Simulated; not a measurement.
**LaNbO4 (I4_1/a):H_i (+1), local modes and isotope shifts**

Aim: the vibrational modes that H_i brings to LaNbO4 (I4_1/a) at charge +1. Model: a cell of 48 host atoms with 1 H put in, relaxed beforehand.

Main program and level: unnamed code; plane-wave PAW DFT, LDA; finite-displacement force constants among the atoms nearest to a defect, the others at rest.

### 1. The starting structure

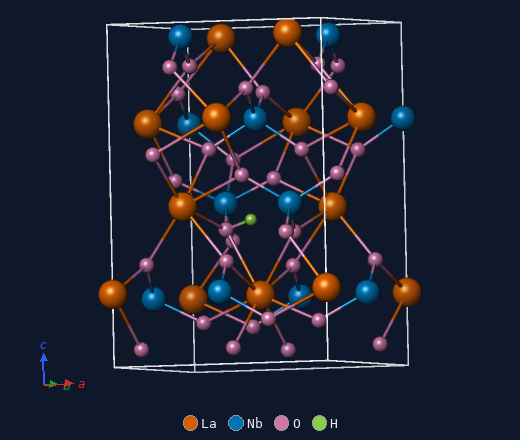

The cell as given, slightly off an axis (lanthanum orange, niobium blue, oxygen pink, hydrogen green). Some periodic images of atoms are drawn too.

The cell holds 49 atoms: 8 La, 8 Nb, 32 O and 1 H. Cell: a = 7.533 Å, b = 7.533 Å, c = 11.315 Å, α = 90.0°, β = 90.0°, γ = 90.0°. It derives from LaNbO4 (space group I4_1/a). Nearest the centre at fractional (0.000, 1.000, 0.285): H49 at 0.91 Å, O27 at 1.74 Å, O22 at 1.88 Å, O17 at 2.11 Å, O32 at 2.21 Å, O35 at 2.33 Å, O46 at 2.36 Å, Nb9 at 2.51 Å. The cell carries charge +1.

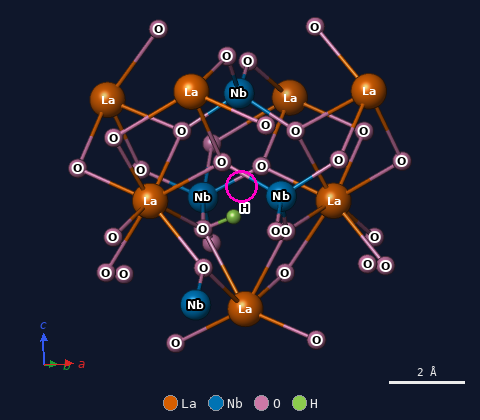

The atoms within 5 Å of the centre. A ring marks the centre wherever it is empty. Bonds to atoms that aren't drawn are left out.

The cell's shortest repeat is 7.5 Å.

### 2. Vibrational modes, charge +1

Forces under small displacements give the force constants. A mode that lives on the defect needs only the atoms around it, at up to six displacements each.

The 14 atoms nearest to the defect's light atom are displaced in turn, the others stay at rest.

File phon.qp1.n14/input.yaml:

```yaml
crystal:
  lattice:
    - [5.3268258, 5.3268258, 0.0]
    - [-5.3268258, 5.3268258, 0.0]
    - [0.0, 0.0, 11.31488609]
  atoms:
    - { symbol: La, position: [0.00437812302, -0.0005589283, -0.00730899309] }
    - { symbol: La, position: [0.00475964762, 0.49668321902, 0.5041461032] }
    - { symbol: La, position: [0.49651017817, -0.00620285255, 0.50212586003] }
    - { symbol: La, position: [0.49968895512, 0.50408446873, -0.00202573731] }
    - { symbol: La, position: [0.25438730227, 0.25458544641, 0.24933811786] }
    - { symbol: La, position: [0.25157252746, 0.74629525164, 0.74990104961] }
    - { symbol: La, position: [0.75165272432, 0.2487452502, 0.75051790038] }
    - { symbol: La, position: [0.74326422766, 0.74795938712, 0.25235345808] }
    - { symbol: Nb, position: [1.670428e-05, -0.00540520911, 0.50696308295] }
    - { symbol: Nb, position: [0.00051267766, 0.50374188256, -0.00440106539] }
    - { symbol: Nb, position: [0.50141347798, 0.00769441957, -0.00907819804] }
    - { symbol: Nb, position: [0.50336263563, 0.49058678239, 0.50530249184] }
    - { symbol: Nb, position: [0.25419992152, 0.24526637957, 0.74966011742] }
    - { symbol: Nb, position: [0.24329047186, 0.75363739126, 0.25335814644] }
    - { symbol: Nb, position: [0.74649629689, 0.27934927719, 0.26819591686] }
    - { symbol: Nb, position: [0.7514978785, 0.74403415586, 0.74769841313] }
    - { symbol: O, position: [0.19920352038, 0.03198901635, 0.41439348147] }
    - { symbol: O, position: [0.21099170104, 0.54149411198, 0.91263173175] }
    - { symbol: O, position: [0.7177868976, 0.0467363419, 0.91741747658] }
    - { symbol: O, position: [0.70234300068, 0.50075408248, 0.4001781518] }
    - { symbol: O, position: [0.21929562029, 0.45192292791, 0.6633765444] }
    - { symbol: O, position: [0.18118479362, 0.96263234625, 0.17365098338] }
    - { symbol: O, position: [0.7086057703, 0.45778869296, 0.16234999344] }
    - { symbol: O, position: [0.71292962639, 0.95235165404, 0.66567195943] }
    - { symbol: O, position: [0.28031558123, 0.03936644648, 0.66132609111] }
    - { symbol: O, position: [0.29651819019, 0.5534167118, 0.16555188504] }
    - { symbol: O, position: [0.82900736955, 0.05366758668, 0.18764262866] }
    - { symbol: O, position: [0.77567239229, 0.53974586216, 0.65487978063] }
    - { symbol: O, position: [0.30190691022, 0.4575520043, 0.41690853129] }
    - { symbol: O, position: [0.28913239776, 0.95872694972, 0.9123836044] }
    - { symbol: O, position: [0.79206315651, 0.46288989726, 0.91051989419] }
    - { symbol: O, position: [0.79613130914, 0.94933172214, 0.42073229535] }
    - { symbol: O, position: [0.45599545999, 0.27233261654, 0.84395599139] }
    - { symbol: O, position: [0.45336843242, 0.79111851815, 0.33641372939] }
    - { symbol: O, position: [0.96637906276, 0.29619760732, 0.33803892606] }
    - { symbol: O, position: [0.95537812806, 0.77819683721, 0.83694327595] }
    - { symbol: O, position: [0.46851243209, 0.20049249778, 0.08932289099] }
    - { symbol: O, position: [0.46661369414, 0.70061574975, 0.58595719146] }
    - { symbol: O, position: [0.95813935498, 0.20540202023, 0.58733308701] }
    - { symbol: O, position: [0.9587515872, 0.70362337508, 0.08743659014] }
    - { symbol: O, position: [0.04646063711, 0.30133237793, 0.08208828892] }
    - { symbol: O, position: [0.03642677938, 0.78587140651, 0.59203247592] }
    - { symbol: O, position: [0.53086588869, 0.28502659923, 0.59252895649] }
    - { symbol: O, position: [0.54505386259, 0.81305371661, 0.08639666718] }
    - { symbol: O, position: [0.04723675383, 0.21485305199, 0.83458006058] }
    - { symbol: O, position: [0.04074597679, 0.70043382107, 0.3378603592] }
    - { symbol: O, position: [0.54082763952, 0.19926347393, 0.3373030359] }
    - { symbol: O, position: [0.54756474133, 0.71833200242, 0.83847116225] }
    - { symbol: H, position: [-0.04586864464, 0.03329454822, 0.21421244507] }
  host:
    repeats: [1, 1, 1]
    atoms:
      - { symbol: La, position: [0.0, 0.0, 0.0] }
      - { symbol: La, position: [0.0, 0.5, 0.5] }
      # ... 46 more atoms of the perfect host
total_charge: 1
basis:
  ecutwfc: 420
  xc_grid: 2
hamiltonian:
  xc: lda
kpoints:
  mp_grid: { grid: [1, 1, 1] }
scf:
  occupations: { method: fermi_dirac, width: 0.01 }
  max_iter: 100
output: {}
checkpoint:
  read: "../qp1.relax_smeared.run"
  write: "../phon.qp1.n14.run"
  compress: false
  write_wavefunctions: false
  write_every: 100000
phonons:
  supercell: [1, 1, 1]
  displaced_sites: [0, 4, 7, 13, 14, 16, 21, 26, 31, 34, 39, 40, 45, 48]
```

On the command line:

```sh
> dft run input.yaml --threads 4 --pin off --max-ram 7536MiB --backend cpu --events-out ev --progress --plain --runs-dir out
```

Numbers of over 12 decimals in the logs are rounded to 6 here.

The program printed:

```text
[... repeated set-up lines and file paths are left out, and long positions are rounded to six places ...]
Engine: dft, aarch64-unknown-linux-gnu
Pseudopotentials: kind: paw
Pseudopotential: La, paw, valence charge 11, recommended cutoff 420 eV (normal), La.paw
Pseudopotential: Nb, paw, valence charge 13, recommended cutoff 420 eV (normal), Nb.paw
Pseudopotential: O, paw, valence charge 6, recommended cutoff 420 eV (normal), O.paw
Pseudopotential: H, paw, valence charge 1, recommended cutoff 420 eV (normal), H.paw
Functional definition: SPW92
  exchange = slater_x
  correlation = pw_c
Crystal: 49 atoms, lattice volume = 642.121 Å³
Basis set: ecut = 420 eV, 12541 PW (Γ), exchange–correlation on 108×108×160 points (8 copies of the dense FFT grid, shifted against one another)
Bands: 241, of which v1, the nominal top of the filled ones, is band 192 counted from 1 (191 counted from 0)
Symmetry: 1 space group operations
k-points: 1
Non-local potential: La, projectors of the file, l = 0: 3, l = 1: 2, l = 2: 2, l = 3: 3
Non-local potential: Nb, projectors of the file, l = 0: 3, l = 1: 2, l = 2: 2, l = 3: 1
Non-local potential: O, projectors of the file, l = 0: 2, l = 1: 2, l = 2: 1
Non-local potential: H, projectors of the file, l = 0: 2, l = 1: 1
PAW form: soft (Blöchl's): semilocal exchange-correlation on the pseudo side does not see the compensation charge
PAW frozen core: La, regenerated for the run's functional, and the local potential with it (the file was generated under x = pbe(κ = 0.804, μ = 0.219515), c = pbe(β = 0.066725))
PAW frozen core: Nb, regenerated for the run's functional, and the local potential with it (the file was generated under x = pbe(κ = 0.804, μ = 0.219515), c = pbe(β = 0.066725))
PAW frozen core: O, regenerated for the run's functional, and the local potential with it (the file was generated under x = pbe(κ = 0.804, μ = 0.219515), c = pbe(β = 0.066725))
PAW one-centre angular grid: La, 590 points (default); XC on 64 Gauss nodes
PAW one-centre angular grid: Nb, 590 points (default); XC on 64 Gauss nodes
PAW one-centre angular grid: O, 110 points (default); XC on 64 Gauss nodes
PAW one-centre angular grid: H, 110 points (default); XC on 64 Gauss nodes
Initial density: read from a saved state, or passed on in memory by an earlier SCF of this step, an earlier step, the calling program or the single point that the run made first
Stability of the state it starts from, as read at its close in the unpolarized treatment: not read negative (Ritz values of 1 − χ₀K, real part plus size of imaginary part, from 1.1 to 1.6, by its mixing steps under no symmetry)
Initial wavefunctions: those read from a saved state, or passed on in memory by an earlier step or the calling program
Functional: x = slater, c = lda
iter 1 solved again at ethr=4.08e-12 eV; its pass at ethr=3.10e-3 eV (dr2=1.57e-8 eV) is discarded
SCF iter   1: F=—  HF=-102016.671015 eV  |F-HF|=—  |Δ(HF+E_count)|=         —  Δρ=1.56e-6  dr2=1.56e-8  ethr=4.08e-12  ⟨swp⟩=4.0  Hψ=681  notcnv=0
preconditioner: auto → Resta (q_TF=auto, 2.504 Å⁻¹)  ε∞=5.6  [insulator: Δε(μ)=3.760 eV  Ē_g=11.863 eV  σ=0.010 eV  W_gap=1.00  n_scr=172 (ndim 8)  ℏωp=25.5 eV  f_vac=0.021  D(μ)=0.00/eV (n_scr^D=0)  ε∞_Penn≈5.6]
SCF iter   2: F=—  HF=-102016.671015 eV  |F-HF|=—  |Δ(HF+E_count)|=  6.98e-10  Δρ=8.49e-7  dr2=5.22e-9  ethr=4.05e-12  ⟨swp⟩=2.0  Hψ=393  notcnv=0
SCF iter   3: F=—  HF=-102016.671015 eV  |F-HF|=—  |Δ(HF+E_count)|=  3.20e-10  Δρ=5.00e-7  dr2=2.13e-9  ethr=1.36e-12  ⟨swp⟩=2.0  Hψ=334  notcnv=0
SCF iter   4: F=—  HF=-102016.671015 eV  |F-HF|=—  |Δ(HF+E_count)|=  1.31e-10  Δρ=2.22e-7  dr2=2.78e-10  ethr=1.00e-12  ⟨swp⟩=2.0  Hψ=390  notcnv=0
SCF iter   5: F=-102016.671015 eV  HF=-102016.671015 eV  |F-HF|=2.91e-11  |Δ(HF+E_count)|=  1.02e-10  Δρ=6.68e-8  dr2=2.06e-11  ethr=1.00e-12  ⟨swp⟩=4.0  Hψ=1014  notcnv=0
[...]
SCF 10 converged in 10 iterations: F = -102016.670965 eV  dr2 = 6.87e-13
[...]
SCF 11 converged in 4 iterations: F = -102016.670961 eV  dr2 = 3.06e-12
[...]
SCF 12 converged in 9 iterations: F = -102016.670975 eV  dr2 = 4.20e-12
[...]
SCF 13 converged in 4 iterations: F = -102016.670978 eV  dr2 = 2.09e-12
[...]
SCF 14 converged in 10 iterations: F = -102016.670967 eV  dr2 = 1.00e-12
[...]
SCF 81 converged in 4 iterations: F = -102016.670964 eV  dr2 = 3.53e-12
[...]
SCF 82 converged in 10 iterations: F = -102016.670975 eV  dr2 = 5.64e-13
[...]
SCF 83 converged in 4 iterations: F = -102016.670957 eV  dr2 = 3.71e-12
[...]
SCF 84 converged in 9 iterations: F = -102016.670992 eV  dr2 = 4.87e-12
[...]
SCF 85 converged in 4 iterations: F = -102016.670968 eV  dr2 = 2.02e-12
SCF converged after 5 iterations
Free energy (F): -102016.671015 eV
Harris-Foulkes:  -102016.671015 eV  (|F-HF|=2.91e-11)
Internal energy: -102016.671015 eV  (E = F + TS)
E sigma→0 (E₀):  -102016.671015 eV
Fermi energy:    10.889551 eV
--- Per-component energies (eV) ---
  E_band       = -1325.804861
  E_kinetic    = 10312.101195
  E_local      = -21068.588817  (includes V_loc(G=0)·N_el)
  E_nonlocal   = 3363.835085
  E_hartree    = 7276.144972
  E_xc         = -4837.973213
  E_vxc        = -5883.600036  (∫ρ·V_xc dr)
  E_paw        = -70378.739367  (= ΣΔE_a)
  E_vpaw       = -2601.921323  (= ΣTr[D̂ρ^β])
  E_aug_tail   = 0.079047  (compensation charges beyond the density's cutoff)
  E_ewald      = -26692.618690
  E_core_change = 9.088773  (= ΣΔE_core)
  E_smearing   = -0.000000  (= −TS)
  E_closure    = -0.000000  (closes the sum)
  E_deformation_potential = 19.481850  (in the stress; not in F)
  Σ components = -102016.671015   (vs F -102016.671015, Δ=0.00e0)
--- Forces (eV/Å), atoms counted from 1 ---
  atom   1  La     0.00036598     0.00050910     0.00026819
  atom   2  La    -0.00067171    -0.00072302    -0.00142318
  [... 5 atoms left out ...]
  atom   8  La     0.00060955    -0.00186407    -0.00156340
  atom   9  Nb     0.00168927     0.00027641    -0.00064279
  [... 4 atoms left out ...]
  atom  14  Nb    -0.00126804     0.00049199    -0.00016163
  [... 2 atoms left out ...]
  atom  17  O      0.00053562    -0.00028955     0.00093046
  [... 4 atoms left out ...]
  atom  22  O      0.00304789     0.00068301     0.00060681
  [... 4 atoms left out ...]
  atom  27  O      0.00001959    -0.00522773     0.00079207
  [... 4 atoms left out ...]
  atom  32  O      0.00086979    -0.00097506     0.00062749
  [... 2 atoms left out ...]
  atom  35  O      0.00174526     0.00343173     0.00471870
  [... 10 atoms left out ...]
  atom  46  O      0.00010151     0.00082483    -0.00059549
  [... 2 atoms left out ...]
  atom  49  H      0.00091254    -0.00001890     0.00023459
  max |Σ_I F_I| component: 9.39e-7 eV/Å
--- Band table (eV) ---
  k-point 0: bands = ["-45.0855", "-44.8420", "-44.6864", "-44.6790", [... 233 left out ...] "14.8416", "14.8570", "14.8721", "14.8943"]
--- Phonons: 84 displaced members + reference (amplitude 0.0025 Å, Σ member SCF iterations 570) ---
  symmetry images taken by strict's conditions (phonons.symmetry_images: auto; settled by no image being taken that strict refuses)
  force constants formed among 14 of 49 sites (La 0, La 4, La 7, Nb 13, Nb 14, O 16, O 21, O 26, O 31, O 34, O 39, O 40, O 45, H 48); the other 35 at rest. The modes move the named sites alone.
  the frequencies, the zero-point energy and the sums are of the block with the acoustic sum rule laid on its rows. Row sums over every site: 2.9e-4 eV/Å² at the most
  transpose residual: 2.8e-4 eV/Å²
  largest component of a force at the reference: 5.2e-3 eV/Å on a named site, 4.1e-3 eV/Å on a site at rest
  frequencies among the named sites at Γ of the cell (cm⁻¹): 102.34 110.28 125.21 129.89 132.54 145.22 148.06 151.76 160.24 163.58 169.65 188.54 204.70 216.73 227.10 232.55 242.87 247.62 259.90 304.74 307.10 320.05 335.09 343.88 348.95 355.51 371.73 387.75 [...]
  unstable modes among the named sites: 0
  frequencies as built, with no sum rule (cm⁻¹): 102.34 110.27 125.21 129.89 132.54 145.22 148.06 151.76 160.24 163.58 169.65 188.54 204.69 216.73 227.10 232.55 242.87 247.62 259.90 304.74 307.10 320.05 335.09 343.88 348.95 355.51 371.73 387.75 396.86 416.49 [...]
  zero-point energy: 1.117757 eV/cell   skipped modes (ω ≤ 0): 0
  not written: the harmonic force-constant file, the file of eigenvectors (these modes' are written with the force constants), the density of states and the dispersion, which are of every site
```

The job ended after 5.3 min (4 threads of Arm Neoverse V1, shared host; peak memory 0.89 GiB).

Reading the cycles: dr2 is the Hartree energy of the density residual (eV), the measure of convergence; HF is the Harris–Foulkes estimate of the energy, which meets the free energy F at convergence.

Frequencies (cm⁻¹): 102, 110, 125, 130, 133, 145, 148, 152, 160, 164, 170, 189, 205, 217, 227, 233, 243, 248, 260, 305, 307, 320, 335, 344, 349, 356, 372, 388, 397, 416, 427, 513, 601, 619, 658, 709, 730, 732, 758, 867, 983, 3188.

The highest modes, neighbours within 0.3 cm⁻¹ together, with the atoms that hold the largest share of the mass-weighted motion:

| mode (cm⁻¹) | modes | mostly on | share |
| --- | --- | --- | --- |
| 3188 | 1 | H49 | 0.94 |
| 983 | 1 | H49 | 0.95 |
| 867 | 1 | H49 | 0.86 |
| 758 | 1 | 5 O atoms | 0.90 |
| 732 | 1 | 4 O atoms | 0.86 |
| 730 | 1 | 5 O atoms | 0.95 |
| 709 | 1 | 6 O atoms | 0.96 |
| 658 | 1 | 3 O atoms | 0.75 |
| 619 | 1 | 5 O atoms | 0.92 |
| 601 | 1 | 4 O atoms | 0.94 |
| 513 | 1 | O27 | 0.81 |
| 427 | 1 | 7 O atoms | 0.93 |

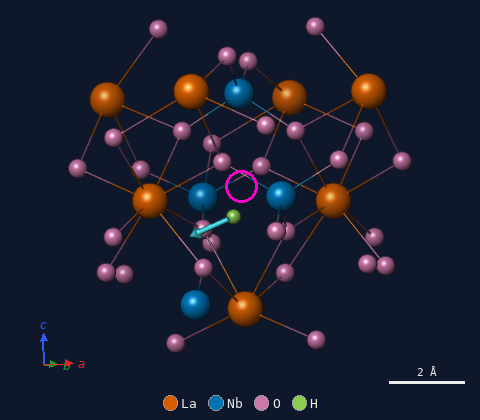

Displacements in the mode at 3188 cm⁻¹; arrows are exaggerated. A ring marks the centre wherever it is empty. Bonds to atoms that aren't drawn are left out.

The same force constants with one atom's mass changed (harmonic; one of equivalent atoms and modes; a selection: the three modes with most weight on each atom were tried, and rows pass where the shift fits the atom's share). 0.113 u is the muon, whose zero-point motion makes the harmonic value poor.

| atom | mass (u) | new mass (u) | mode (cm⁻¹) | with the new mass (cm⁻¹) | old over new |
| --- | --- | --- | --- | --- | --- |
| H49 | 1.008 | 0.113 | 3188 | 9253 | 0.345 |
| H49 | 1.008 | 0.113 | 983 | 2877 | 0.342 |
| H49 | 1.008 | 2.014 | 3188 | 2322 | 1.373 |
| H49 | 1.008 | 2.014 | 983 | 721 | 1.363 |
| H49 | 1.008 | 3.016 | 3188 | 1951 | 1.634 |
| O22 | 15.999 | 17.999 | 658 | 638 | 1.032 |
| O27 | 15.999 | 17.999 | 513 | 489 | 1.049 |
| O22 | 15.999 | 17.999 | 416 | 406 | 1.025 |
| O27 | 15.999 | 17.999 | 320 | 316 | 1.012 |
| O22 | 15.999 | 17.999 | 227 | 224 | 1.016 |
| O27 | 15.999 | 17.999 | 205 | 200 | 1.021 |

### 3. Fewer atoms displaced

How many atoms must move for the mode to settle, and what does each cost?

The input phon.qp1.n1/input.yaml has the atoms of phon.qp1.n14/input.yaml; these sections differ:

```yaml
checkpoint:
  read: "../qp1.relax_smeared.run"
  write: "../phon.qp1.n1.run"
  compress: false
  write_wavefunctions: false
  write_every: 100000
phonons:
  supercell: [1, 1, 1]
  displaced_sites: [48]
```

The program printed:

```text
[...]
Crystal: 49 atoms, lattice volume = 642.121 Å³
Basis set: ecut = 420 eV, 12541 PW (Γ), exchange–correlation on 108×108×160 points (8 copies of the dense FFT grid, shifted against one another)
Bands: 241, of which v1, the nominal top of the filled ones, is band 192 counted from 1 (191 counted from 0)
[... 1 set-up line as in the run before ...]
k-points: 1
[...]
--- Band table (eV) ---
[...]
force constants formed among 1 of 49 sites (H 48); the other 48 at rest. The modes move the named sites alone.
[...]
transpose residual: 2.7e-4 eV/Å²
[...]
frequencies among the named sites at Γ of the cell (cm⁻¹): 833.73 963.18 3092.84
  unstable modes among the named sites: 0
  frequencies as built, with no sum rule (cm⁻¹): 833.75 963.19 3092.84
  zero-point energy: 0.303126 eV/cell   skipped modes (ω ≤ 0): 0
[...]
[key lines of the parts left out:]
SCF converged after 5 iterations
Free energy (F): -102016.671015 eV
Fermi energy:    10.889551 eV
```

Wall time 27 s (4 threads); peak memory 0.83 GiB.

The three highest modes against the number of displaced atoms:

| atoms | modes (cm⁻¹) | time |
| --- | --- | --- |
| 1 | 3093, 963, 834 | 27 s |
| 2 | 3188, 976, 842 | 49 s |
| 4 | 3188, 978, 856 | 94 s |
| 8 | 3188, 981, 861 | 3.1 min |
| 14 | 3188, 983, 867 | 5.3 min |

### 4. What came out

```
atoms displaced      : 14
highest modes        : 3188, 983, 867, 758 cm⁻¹
highest mode lies on : H49, share 0.94
```

What this shows: The highest mode among the displaced atoms lies at 3188 cm⁻¹, with a share of 0.94 on H49. More than 3 % above the host's highest zone-centre mode (826 cm⁻¹, from a linear-response run of the host's unit cell, which may be at another functional or a lower cutoff, so it is good to some per cent) lie 3188 cm⁻¹ (H49), 983 cm⁻¹ (H49), 867 cm⁻¹ (H49). A mode above the host's spectrum can't spread into the crystal, and holding atoms can only lower the highest mode, so that one is local unless the host has higher modes off the zone centre. In the relaxed cell the nearest neighbours of H49 are O27 at 1.00 Å, O22 at 1.85 Å and O35 at 2.43 Å. Deuterium moves the 3188 cm⁻¹ mode to 2322 cm⁻¹, a ratio of 1.373 against √2 = 1.414 for a hydrogen on a fixed wall. These values are harmonic: anharmonicity lowers a free stretch of hydrogen by some per cent, and for hydrogen in a short hydrogen bond or a bridge it is much larger. The highest mode is within 1 % of its last value from 2 atoms on, at 49 s against 5.3 min. Limits: harmonic modes at zero temperature, the far atoms held, one cell of 49 atoms sampled at the zone centre, and LDA's own bond lengths, which move frequencies by a few per cent.

[Logs are printed without paths, hosts, clocks, repeated set-up lines and the standing remarks that a program may print on its own settings, such as how far it seeks lower states.]

[Hosts, paths, dates, database ids (printed as entryN), source tags and the programs' standing remarks are cut or masked in the printed files.]

[For some hosts the program warned that the k-mesh of the response run may be too coarse for force constants and the static dielectric constant; such warnings are not shown here.]
